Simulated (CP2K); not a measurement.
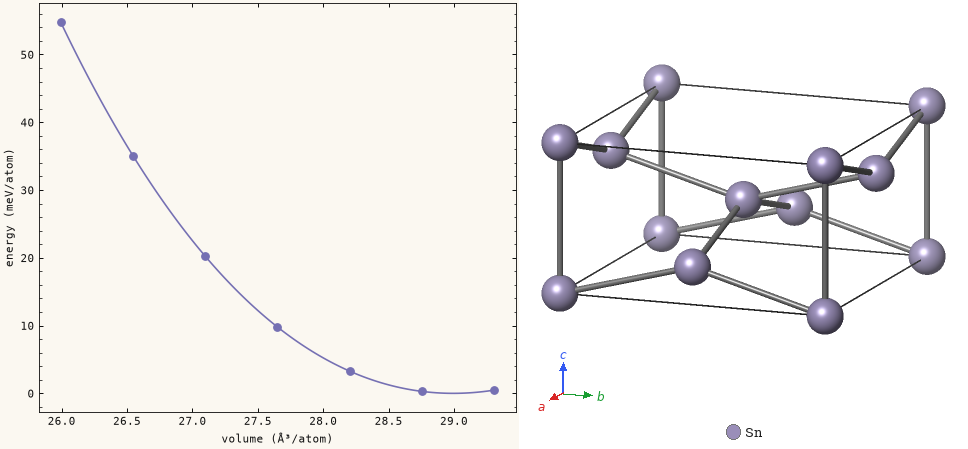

The plot gives the computed energy against volume for Sn, space group I4_1/amd (No. 141). The conventional cell is drawn beside the plot.

Starting cell:
```xyz
2
Lattice="4.4550 0.0000 0.0000 -3.3067 2.9854 0.0000 -0.5741 -1.4927 4.1580" Properties=species:S:1:pos:R:3 pbc="T T T"
Sn    0.0000    0.0000    0.0000
Sn    2.2275    0.0000    2.0790
```

How it was computed, with CP2K 2026.2: DFT in Gaussian orbitals with a plane-wave density, no spin polarisation; energies at scaled volumes of the given cell, shape and fractions fixed, counted from the fit's minimum, third-order Birch-Murnaghan fit. Level: PBE.

```csv
setting,value
k mesh,9×9×9
occupations,Fermi–Dirac
smearing width,0.05 eV
potentials,GTH PBE with UZH TZVP basis
density cutoff,6123 eV
program settings,"ngrids 4, basis sets Sn TZVP-MOLOPT-PBE-GTH-q4, cutoff ry 450 Ry, rel cutoff ry 60 Ry"
```

From this curve and the settings, what does the calculation give for the pressure at the same points?

The pressure falls from 6.48 GPa at volume 25.99 Å³/atom to −0.49 GPa at 29.31 Å³/atom, and changes sign near 29.00 Å³/atom.

```json
{"volume (Å³/atom)": "25.99", "pressure (GPa)": "6.48"}
{"volume (Å³/atom)": "26.54", "pressure (GPa)": "4.98"}
{"volume (Å³/atom)": "27.10", "pressure (GPa)": "3.64"}
{"volume (Å³/atom)": "27.65", "pressure (GPa)": "2.44"}
{"volume (Å³/atom)": "28.20", "pressure (GPa)": "1.36"}
{"volume (Å³/atom)": "28.76", "pressure (GPa)": "0.39"}
{"volume (Å³/atom)": "29.31", "pressure (GPa)": "-0.49"}
```

Keep in mind: shape and atomic fractions are frozen while scaling, which makes layered, chain and framework solids too stiff.

The PBE equation of state behind this (2 atoms in its input) needed 1.9 min (wall time) on one thread of AMD EPYC 9R45 (Zen 5). The host was shared, so the time is rough.
